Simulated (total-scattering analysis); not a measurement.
# Who sits next to whom in liquid CoAl₂O₄?

448 atoms of liquid CoAl₂O₄ at 3170 K were simulated by classical molecular dynamics, Morse and Coulomb pair potential with partial charges (Pedone, Malavasi, Menziani, Cormack and Segre, J. Phys. Chem. B 110, 11780 (2006)). The density is 3.35 g/cm³. All curves are averages over 5.2 ps.

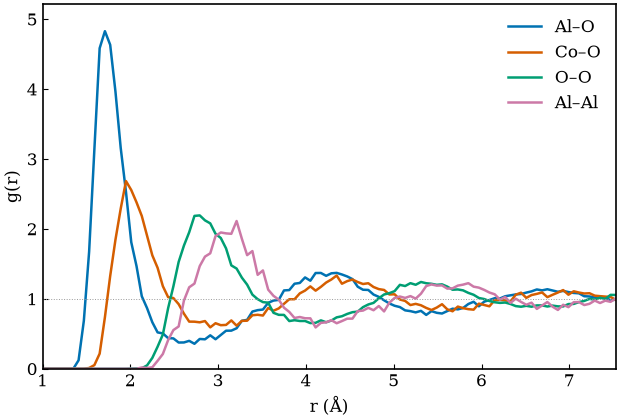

The Al–O curve has its first peak at 1.69 Å and its first minimum at 2.66 Å. Counting up to there gives 4.51 O atoms around each Al. The count from the other side follows from the composition: 4.51 × 0.286/0.571 = 2.25 Al around each O. g(r) doesn't fall to zero there (it stays at 0.38), so the count depends somewhat on where the shell is taken to end. At larger r the curves settle towards 1, since the order is only local. Al–Co and Co–Co are left out. O–O and Al–Al pairs mostly aren't bonded: their first peaks are distances between second neighbours. Where g is still large at the end of a shell, the count depends much on where that end is set.

| pair a–b | first peak (Å) | end of the first shell (Å) | g there | b around a | a around b |
| --- | --- | --- | --- | --- | --- |
| Al–O | 1.69 | 2.66 | 0.38 | 4.51 | 2.25 |
| Co–O | 1.93 | 3.02 | 0.63 | 5.19 | 1.30 |
| O–O | 2.76 | 4.10 | 0.67 | 12.54 | 12.54 |
| Al–Al | 3.20 | 4.16 | 0.64 | 6.56 | 6.56 |

The run (LAMMPS, dynamics of 58181 steps in all, Al2CoO4, 448 atoms) took 2.2 min on 1 thread of Intel Xeon Platinum 8488C (Sapphire Rapids), shared host.
